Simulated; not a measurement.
# Counting the atoms in a cell of LiAg

LiAg (space group Pm3̄m, No. 221); a = 3.043 Å. This is the relaxed structure, by LDA.

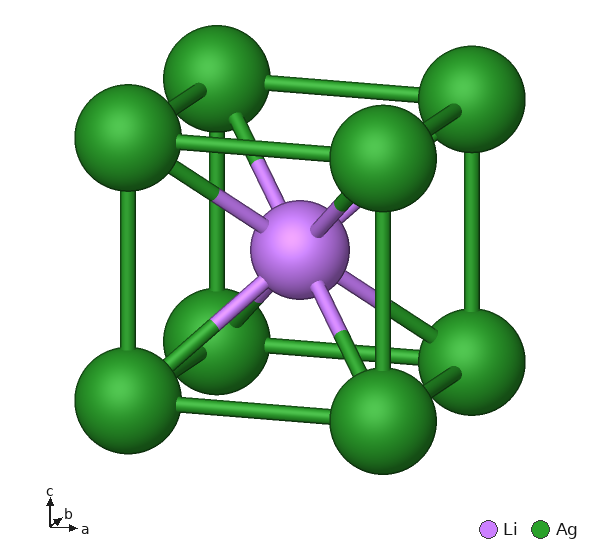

An atom on a face belongs half to this cell, one on an edge a quarter and one at a corner an eighth, since the neighbouring cells share it. That gives:

| element | place | drawn | share of each | atoms |
| --- | --- | --- | --- | --- |
| Li | inside | 1 | 1 | 1 |
| Ag | at a corner | 8 | 1/8 | 1 |

So the cell holds 1 Li and 1 Ag, which is one formula unit of LiAg.

Its volume is 28.18 Å³ and the atoms in it weigh 114.81 u, so the density is 114.81 × 1.6605 / 28.18 = 6.76 g/cm³.

The run says nothing on whether this crystal structure is the stable one.

Measured cost: 9.8 s on 1 thread of Intel Xeon Platinum 8259CL at 2.50GHz (Skylake/Cascade Lake), shared host (cell relaxation, LDA, LiAg, 2 atoms, k-mesh 12×12×12, cutoff 420 eV).
